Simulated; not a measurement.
**Geometry relaxation of In$_{7}$Ga$_{8}$As$_{17}$ (part 1 of 3)**

In$_{7}$Ga$_{8}$As$_{17}$ (defect cell, 32 atoms in the cell), computed with DFT PBE, scalar-relativistic, plane waves, PAW, no spin polarisation.

The structure derives from a Materials Project entry. It belongs to a series of runs on one base structure; here: As on a In site (d), charge +0, atoms relaxed at the host's cell.

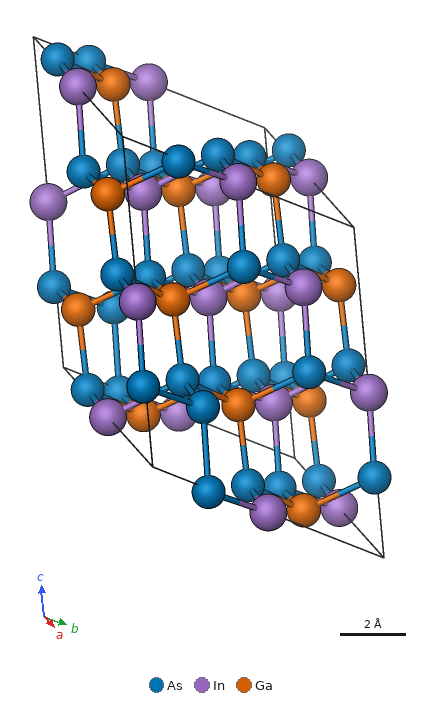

*The structure as given in the input (ball-and-stick view of the cell of the calculation, seen slightly off an axis). An atom can appear more than once, as a periodic image.*

Near neighbours in the periodic cell (some may lie outside the picture): As has 4 As at 2.65 Å; In has 4 As at 2.65 Å; Ga has 4 As at 2.52 Å; As has 1 As at 2.65 Å, 2 Ga at 2.52 Å and 1 In at 2.65 Å; As has 2 Ga at 2.52 Å and 2 In at 2.65 Å.

**Input**
```yaml
crystal:
  lattice:
    - [0.0, 8.4181630994, 5.9997409558]
    - [8.4181630994, 0.0, -5.9997409558]
    - [-8.4181630994, 0.0, -5.9997409558]
  atoms:
    - { symbol: As, position: [0.0, 0.25, 0.25] }
    - { symbol: In, position: [0.5, 0.0, 0.0] }
    - { symbol: In, position: [0.0, 0.5, 0.0] }
    - { symbol: In, position: [0.0, 0.0, 0.5] }
    - { symbol: In, position: [0.5, 0.75, 0.25] }
    - { symbol: In, position: [0.5, 0.25, 0.75] }
    - { symbol: In, position: [0.0, 0.75, 0.75] }
    - { symbol: In, position: [0.5, 0.5, 0.5] }
    - { symbol: Ga, position: [0.25, 0.5, 0.75] }
    - { symbol: Ga, position: [0.75, 0.25, 0.5] }
    - { symbol: Ga, position: [0.25, 0.75, 0.5] }
    - { symbol: Ga, position: [0.25, 0.25, 0.0] }
    - { symbol: Ga, position: [0.75, 0.0, 0.75] }
    - { symbol: Ga, position: [0.75, 0.5, 0.25] }
    - { symbol: Ga, position: [0.25, 0.0, 0.25] }
    - { symbol: Ga, position: [0.75, 0.75, 0.0] }
    - { symbol: As, position: [0.0, 0.9903642792, 0.2403642792] }
    - { symbol: As, position: [0.5, 0.7403642792, 0.9903642792] }
    - { symbol: As, position: [0.0, 0.2403642792, 0.9903642792] }
    - { symbol: As, position: [0.0, 0.7403642792, 0.4903642792] }
    - { symbol: As, position: [0.5, 0.4903642792, 0.2403642792] }
    - { symbol: As, position: [0.5, 0.9903642792, 0.7403642792] }
    - { symbol: As, position: [0.0, 0.4903642792, 0.7403642792] }
    - { symbol: As, position: [0.5, 0.2403642792, 0.4903642792] }
    - { symbol: As, position: [0.25, 0.2596357208, 0.7596357208] }
    - { symbol: As, position: [0.75, 0.0096357208, 0.5096357208] }
    - { symbol: As, position: [0.25, 0.5096357208, 0.5096357208] }
    - { symbol: As, position: [0.25, 0.0096357208, 0.0096357208] }
    - { symbol: As, position: [0.75, 0.7596357208, 0.7596357208] }
    - { symbol: As, position: [0.75, 0.2596357208, 0.2596357208] }
    - { symbol: As, position: [0.25, 0.7596357208, 0.2596357208] }
    - { symbol: As, position: [0.75, 0.5096357208, 0.0096357208] }
basis:
  ecutwfc: 420
  xc_grid: 2
kpoints:
  mp_grid: { grid: [3, 3, 3], shift: [0.0, 0.0, 0.0] }
hamiltonian:
  xc: pbe
scf:
  occupations: { method: gaussian, width: 0.1 }
output:
  forces: true
  stress: false
  eigenvalues: true
  write_density: true
  write_potential: true
  elf: true
  volumetric_format: npy
relax:
  adjacent_minimum: "off"
  f_tol: 0.025
  max_steps: 45
```

Hardware: 4 threads of Arm Neoverse V1, 24 GiB of memory available, shared host.

Run as:
```bash
dft run input.yaml --threads 4 --pin off --max-ram 10240MiB --backend cpu --events-out ev --progress --plain --runs-dir out
```

**Output**
```
Engine: dft, aarch64-unknown-linux-gnu
Pseudopotentials: kind: paw
Pseudopotential: As, paw, valence charge 15, recommended cutoff 420 eV (normal), As.paw
Pseudopotential: In, paw, valence charge 13, recommended cutoff 420 eV (normal), In.paw
Pseudopotential: Ga, paw, valence charge 13, recommended cutoff 420 eV (normal), Ga.paw
Functional definition: PBE
  parameter kappa = 0.804
  parameter beta = 0.06672455060314922
  exchange = pbe_x(kappa = kappa, mu = beta*pi^2/3)
  correlation = pbe_c(beta = beta)
Crystal: 32 atoms, lattice volume = 850.349 Å³
Basis set: ecut = 420 eV, 16585 PW (Γ), exchange–correlation on 144×144×144 points (8 copies of the dense FFT grid, shifted against one another)
Bands: 270, of which v1, the nominal top of the filled ones, is band 225 counted from 1 (224 counted from 0)
Symmetry: 8 space group operations
Space group: I-42m (ITA 121), of the structure as read, at distance tolerance 9.5e-5 Å
k-points: 6 of 27 (time reversal used)
Non-local potential: As, projectors of the file, l = 0: 2, l = 1: 2, l = 2: 3, l = 3: 1
Non-local potential: In, projectors of the file, l = 0: 2, l = 1: 2, l = 2: 2, l = 3: 2
Non-local potential: Ga, projectors of the file, l = 0: 2, l = 1: 2, l = 2: 3, l = 3: 1
PAW form: soft (Blöchl's): semilocal exchange-correlation on the pseudo side does not see the compensation charge
PAW one-centre angular grid: As, 590 points (default); XC on 64 Gauss nodes
PAW one-centre angular grid: In, 590 points (default); XC on 64 Gauss nodes
PAW one-centre angular grid: Ga, 590 points (default); XC on 64 Gauss nodes
Initial density: superposition of atomic densities (neutral atoms: chi_scale 0, normalization atom), corrected by the library's trained network
Initial wavefunctions: pseudopotential atomic-orbital guess
Functional: x = pbe(κ = 0.804, μ = 0.2195149727645171), c = pbe(β = 0.06672455060314922)
SCF iter   1: F=—  HF=-152010.774999 eV  |F-HF|=—  |Δ(HF+E_count)|=         —  Δρ=2.55e-3  dr2=1.63e-1  ethr=1.77e-3  ⟨swp⟩=5.7  Hψ=5714  notcnv=0  defer=22
preconditioner: auto → Resta (q_TF=auto, 2.454 Å⁻¹)  ε∞=3.4  [insulator: Δε(μ)=0.171 eV  Ē_g=13.662 eV  σ=0.100 eV  W_gap=0.71  n_scr=200 (ndim 8)  ℏωp=21.3 eV  f_vac=0.111  D(μ)=0.95/eV (n_scr^D=0)  ε∞_Penn≈3.4]
SCF iter   2: F=—  HF=-152010.723502 eV  |F-HF|=—  |Δ(HF+E_count)|=   5.15e-2  Δρ=1.25e-3  dr2=1.92e-2  ethr=3.63e-5  ⟨swp⟩=3.0  Hψ=3218  notcnv=0  defer=48
SCF iter   3: F=—  HF=-152010.720010 eV  |F-HF|=—  |Δ(HF+E_count)|=   3.49e-3  Δρ=5.18e-4  dr2=3.39e-3  ethr=4.26e-6  ⟨swp⟩=2.0  Hψ=2737  notcnv=0  defer=48
SCF iter   4: F=—  HF=-152010.719774 eV  |F-HF|=—  |Δ(HF+E_count)|=   2.36e-4  Δρ=2.09e-4  dr2=5.39e-4  ethr=7.52e-7  ⟨swp⟩=2.0  Hψ=2737  notcnv=0  defer=48
SCF iter   5: F=—  HF=-152010.719928 eV  |F-HF|=—  |Δ(HF+E_count)|=   1.54e-4  Δρ=8.79e-5  dr2=1.00e-4  ethr=1.20e-7  ⟨swp⟩=2.0  Hψ=2227  notcnv=0  defer=48
SCF iter   6: F=—  HF=-152010.720029 eV  |F-HF|=—  |Δ(HF+E_count)|=   1.01e-4  Δρ=3.27e-5  dr2=1.27e-5  ethr=2.22e-8  ⟨swp⟩=2.0  Hψ=2737  notcnv=0  defer=48
SCF iter   7: F=-152010.720048 eV  HF=-152010.720046 eV  |F-HF|=2.55e-6  |Δ(HF+E_count)|=   1.65e-5  Δρ=1.33e-5  dr2=2.02e-6  ethr=2.82e-9  ⟨swp⟩=15.2  Hψ=16060  notcnv=0
SCF 1 converged in 7 iterations: F = -152010.720048 eV  dr2 = 2.02e-6
  greatest PAW one-centre occupation: 0.999 electrons in one spin orbital (limit 2), on the As atom at site 0 (counted from 0), in its partial waves of l = 2
relax step   1: F+E_penalty+E_count = -152010.72004812 eV  Δ(F+E_penalty+E_count) = +0.000e0 eV  max|allowed force component| = 1.684e-1 eV/Å  Δτ_max = 0.0000 Å  (7 SCF iters, dr2 threshold 1.56e-5 eV, accepted)
Initial density: handed on by an earlier stage of this run
Initial wavefunctions: those handed on with the density
iter 1 solved again at ethr=3.70e-6 eV; its pass at ethr=3.10e-3 eV (dr2=1.66e-2 eV) is discarded
SCF iter   1: F=—  HF=-152010.735874 eV  |F-HF|=—  |Δ(HF+E_count)|=         —  Δρ=1.98e-3  dr2=1.70e-2  ethr=3.70e-6  ⟨swp⟩=3.0  Hψ=4498  notcnv=0  defer=230
preconditioner: auto → Resta (q_TF=auto, 2.454 Å⁻¹)  ε∞=3.4  [insulator: Δε(μ)=0.168 eV  Ē_g=13.671 eV  σ=0.100 eV  W_gap=0.71  n_scr=200 (ndim 8)  ℏωp=21.3 eV  f_vac=0.103  D(μ)=0.92/eV (n_scr^D=0)  ε∞_Penn≈3.4]
SCF iter   2: F=—  HF=-152010.732674 eV  |F-HF|=—  |Δ(HF+E_count)|=   3.20e-3  Δρ=9.76e-4  dr2=3.84e-3  ethr=3.70e-6  ⟨swp⟩=2.0  Hψ=1991  notcnv=0  defer=230
SCF iter   3: F=—  HF=-152010.732429 eV  |F-HF|=—  |Δ(HF+E_count)|=   2.46e-4  Δρ=1.76e-4  dr2=2.58e-4  ethr=8.54e-7  ⟨swp⟩=2.3  Hψ=2725  notcnv=0  defer=230
SCF iter   4: F=—  HF=-152010.732369 eV  |F-HF|=—  |Δ(HF+E_count)|=   6.01e-5  Δρ=4.99e-5  dr2=3.30e-5  ethr=5.73e-8  ⟨swp⟩=2.0  Hψ=2741  notcnv=0  defer=230
SCF iter   5: F=—  HF=-152010.732364 eV  |F-HF|=—  |Δ(HF+E_count)|=   5.06e-6  Δρ=1.65e-5  dr2=2.12e-6  ethr=7.32e-9  ⟨swp⟩=2.0  Hψ=2741  notcnv=0  defer=230
SCF iter   6: F=-152010.732365 eV  HF=-152010.732364 eV  |F-HF|=2.75e-7  |Δ(HF+E_count)|=   8.83e-7  Δρ=6.34e-6  dr2=3.84e-7  ethr=3.94e-10  ⟨swp⟩=15.0  Hψ=15003  notcnv=0
SCF 2 converged in 6 iterations: F = -152010.732365 eV  dr2 = 3.84e-7
relax step   2: F+E_penalty+E_count = -152010.73236476 eV  Δ(F+E_penalty+E_count) = -1.232e-2 eV  max|allowed force component| = 8.648e-2 eV/Å  Δτ_max = 0.0517 Å  (6 SCF iters, dr2 threshold 1.77e-6 eV, accepted)
SCF iter   1: F=—  HF=-152010.735618 eV  |F-HF|=—  |Δ(HF+E_count)|=         —  Δρ=4.07e-4  dr2=7.53e-4  ethr=1.84e-6  ⟨swp⟩=3.0  Hψ=2792  notcnv=0  defer=234
preconditioner: auto → Resta (q_TF=auto, 2.454 Å⁻¹)  ε∞=3.4  [insulator: Δε(μ)=0.167 eV  Ē_g=13.662 eV  σ=0.100 eV  W_gap=0.70  n_scr=200 (ndim 8)  ℏωp=21.3 eV  f_vac=0.103  D(μ)=0.94/eV (n_scr^D=0)  ε∞_Penn≈3.4]
SCF iter   2: F=—  HF=-152010.735491 eV  |F-HF|=—  |Δ(HF+E_count)|=   1.27e-4  Δρ=2.08e-4  dr2=1.93e-4  ethr=1.67e-7  ⟨swp⟩=1.0  Hψ=1866  notcnv=0  defer=234
SCF iter   3: F=—  HF=-152010.735485 eV  |F-HF|=—  |Δ(HF+E_count)|=   5.34e-6  Δρ=2.72e-5  dr2=6.78e-6  ethr=4.29e-8  ⟨swp⟩=2.0  Hψ=2707  notcnv=0  defer=234
SCF iter   4: F=—  HF=-152010.735403 eV  |F-HF|=—  |Δ(HF+E_count)|=   8.28e-5  Δρ=9.95e-6  dr2=1.15e-6  ethr=1.51e-9  ⟨swp⟩=2.0  Hψ=2737  notcnv=0  defer=234
SCF iter   5: F=-152010.735402 eV  HF=-152010.735402 eV  |F-HF|=4.27e-8  |Δ(HF+E_count)|=   3.97e-7  Δρ=3.36e-6  dr2=9.64e-8  ethr=2.22e-11  ⟨swp⟩=11.0  Hψ=11845  notcnv=0
SCF 3 converged in 5 iterations: F = -152010.735402 eV  dr2 = 9.64e-8
relax step   3: F+E_penalty+E_count = -152010.73540223 eV  Δ(F+E_penalty+E_count) = -3.037e-3 eV  max|allowed force component| = 8.415e-3 eV/Å  Δτ_max = 0.0115 Å  (5 SCF iters, accepted)
```

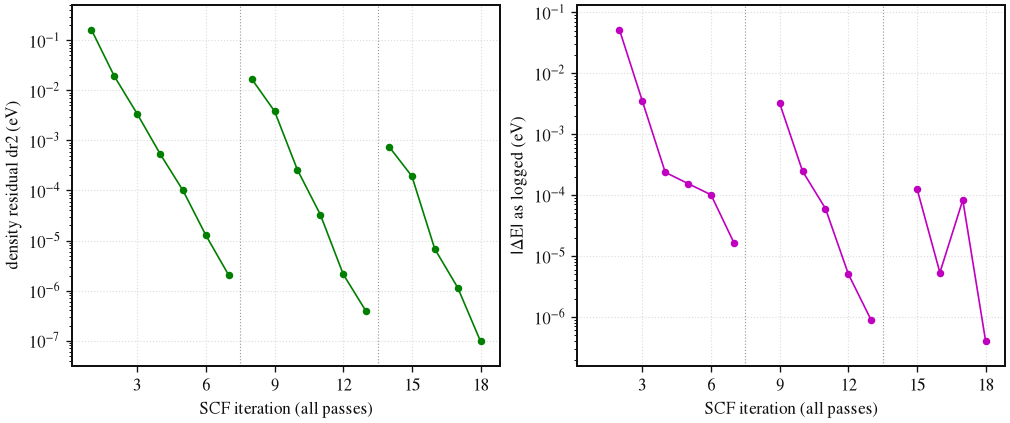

*Convergence of the self-consistent field: density residual dr2 and size of the energy change against the SCF iteration. The dotted lines part the SCF passes of the relaxation: geometry steps, rejected trials and re-solves on a re-selected basis.*

The passes take 7, 6 and 5 iterations.

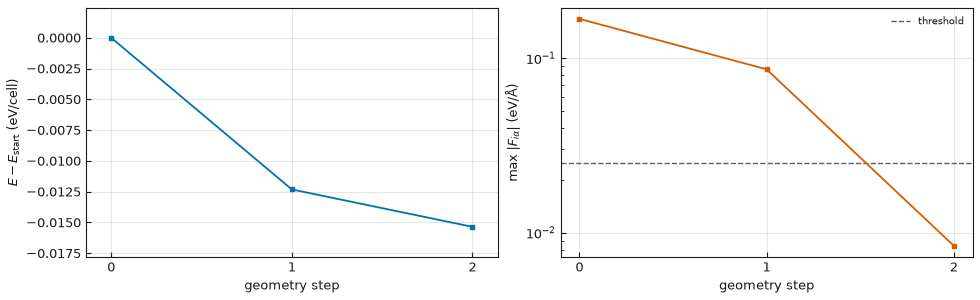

*Progress of the relaxation, step by step (the first geometry is step 0 here and step 1 in the log).*

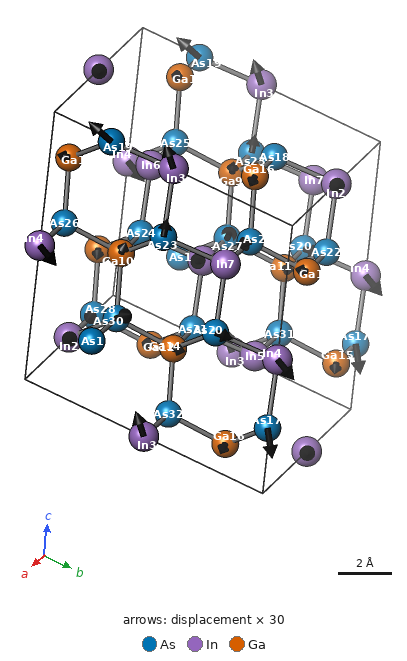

*The starting structure with the displacements as black arrows, magnified 30 times (ball-and-stick view of the cell of the calculation, seen slightly off an axis).*

The largest moves, 0.040 Å, are those of As17, As19, As27 and As30. Largest moves by element: As 0.040 Å, In 0.035 Å, Ga 0.018 Å. The cell stays as it was. Among the contacts that change: As1–As17 2.653 → 2.632 Å, In2–As30 2.653 → 2.668 Å, Ga10–As30 2.519 → 2.526 Å, In2–As28 2.653 → 2.660 Å. The energy falls by 15.4 meV per cell of the calculation in 2 geometry steps. Largest force component: 0.17 eV/Å at the start, 0.0084 eV/Å at the end. (Atoms are counted from 1 in the order of the input.)

```
SCF converged after 5 iterations
Free energy (F): -152010.735402 eV
Harris-Foulkes:  -152010.735402 eV  (|F-HF|=4.27e-8)
Internal energy: -152010.730682 eV  (E = F + TS)
E sigma→0 (E₀):  -152010.733042 eV
Entropy (-TS):   -0.004720 eV (-0.148 meV/atom)
Fermi energy:    7.824772 eV
--- Per-component energies (eV) ---
  E_band       = -5528.591567
  E_kinetic    = 4364.286582
  E_local      = -59836.710123  (includes V_loc(G=0)·N_el)
  E_nonlocal   = -5432.331035
  E_hartree    = 29672.405616
  E_xc         = -3396.297526
  E_vxc        = -2492.478580  (∫ρ·V_xc dr)
  E_paw        = -76197.388937  (= ΣΔE_a)
  E_vpaw       = -1476.172077  (= ΣTr[D̂ρ^β])
  E_aug_tail   = -0.000525  (compensation charges beyond the density's cutoff)
  E_ewald      = -41184.694734
  E_smearing   = -0.004720  (= −TS)
  E_closure    = 0.000000  (closes the sum)
  Σ components = -152010.735402   (vs F -152010.735402, Δ=0.00e0)
```

The PBE relaxation behind this (32 atoms in its input) needed 4.5 min of wall time on 4 threads of Arm Neoverse V1. The machine was shared, so the time is rough. The program was a development build.
